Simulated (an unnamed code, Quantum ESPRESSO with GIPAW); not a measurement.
# Polymorphs of BaF2 and their 19F parameters

All values are calculated: GIPAW with PBE, plane-wave PAW files from pslibrary 1.0.0 recipes, without spin-orbit coupling (Quantum ESPRESSO with GIPAW, a patched development version). To turn shieldings into shifts, lines fitted to measured solids are used. 19F: δ = (115.5 − σ) / 1.179, zero at CFCl3, fitted to 7 measured values, from BaF2, CdF2, KF, LiF, MgF2, NaF and ZnF2, with a scatter of 6.5 ppm r.m.s. (CaF2 fall off this line, as semilocal functionals put their cations' empty d or f shells too low, and are left out), on σ without the shape term. Kinds of site that fitted badly were split off after the misses were seen, so the scatter is that of the points kept. Spans are on the shift scale, from tensors without the shape term.

Some cells are computed entries of the Materials Project and may be hypothetical forms.

2 structures of BaF2 from crystal databases, some of which may be hypothetical or stable only far from ambient conditions:

```
form              space group  atoms in the primitive cell     its edges (Å)  geometry                                         F sites
   A  Fm-3m (Frankdicksonite)                            3  4.38, 4.38, 4.38  as given                          bound to Ba4 (2 atoms)
   B                 P6_3/mmc                            6  4.46, 4.46, 6.22  as given  bound to Ba5 (2 atoms); bound to Ba6 (2 atoms)
```

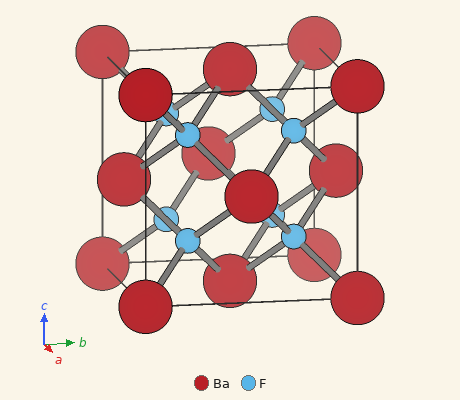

Form A (barium red, fluorine blue). Some periodic images of atoms are drawn too.

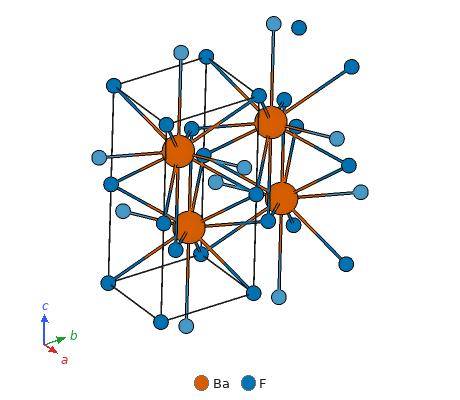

Form B (barium orange, fluorine blue). Bonds to atoms that aren't drawn are left out. 1×2×1 cells are drawn. Some periodic images of atoms are drawn too.

One of them gives these 19F lines:

```
δ_iso (ppm)  relative area  span (ppm)
       10.5              1        35.2
      -90.8              1        13.2
```

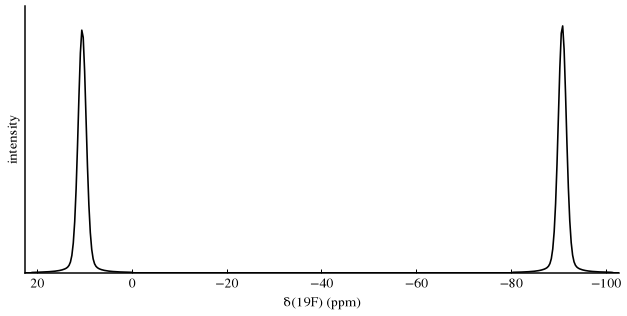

Simulated spectrum: 19F MAS at 30 kHz, 11.7 T (468.9 MHz), lines broadened by 2 ppm; rigid lattice, with dipolar and J couplings left out. Lines over 1.5 % of the strongest (ppm: area): 10.5: 0.98, -90.8: 1.00.

**Question.** Which form is it?

Form B (P6_3/mmc). The calculated lines of all forms:

```
form  δ_iso (ppm)  relative area  span (ppm)
   A        -19.4              1         0.0
   B         10.5              1        35.2
   B        -90.8              1        13.2
```

What tells it apart: from A, the number of sites (2 against 1).

Wall times in the study that this comes from, which may hold more runs than are used here (PBE, BaF2), on shared hosts:

| program | run | atoms | k-mesh | cutoff | hardware | wall time |
| --- | --- | --- | --- | --- | --- | --- |
| unnamed code | SCF and fields at the nuclei | 6 | 5×5×3 | 420 eV | 2 threads of Arm Neoverse V1 | 2.2 s |
| unnamed code | SCF and fields at the nuclei | 3 | 5×5×5 | 420 eV | 4 threads of Arm Neoverse V1 | 1.6 s |

Each time is that of one step. Some steps read the files of earlier runs, which need not all be listed here.

[Logs are printed without paths, hosts, clocks, repeated set-up lines and the standing remarks that a program may print on its own settings, such as how far it seeks lower states.]

[Hosts, paths, dates, database ids (printed as entryN), source tags and the programs' standing remarks are cut or masked in the printed files.]

[This study's Quantum ESPRESSO runs used a patched development version (8.0dev).]
